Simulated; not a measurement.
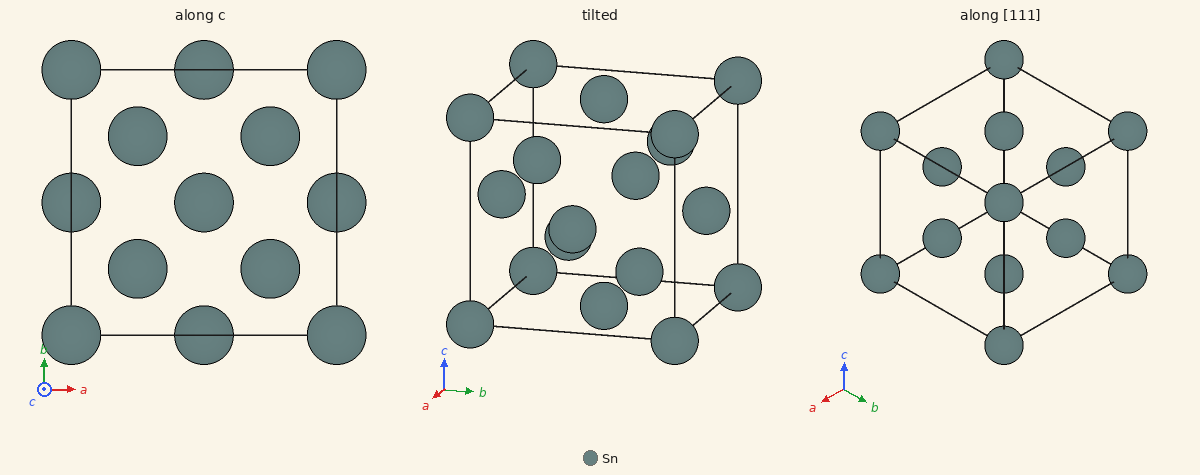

Spheres-only drawing of the structure, looking along the c axis, slightly off an axis and along [111]. Atoms at the boundary of the conventional unit cell (the box) are drawn once for each face, edge or corner they touch.

### Give the number of atoms in the outlined cell.

8 (tin), counting shared atoms by their share.

### To which lattice type does it belong?

Face-centred cubic.

### Identify the space group.

Fd-3m (No. 227), with Sn on 8a.

### What is the name of this structure type?

Diamond.

The model was built from a structure as deposited in the Crystallography Open Database. Earlier steps of the study may have refined or changed the cell and positions. It went into a calculation with the program.
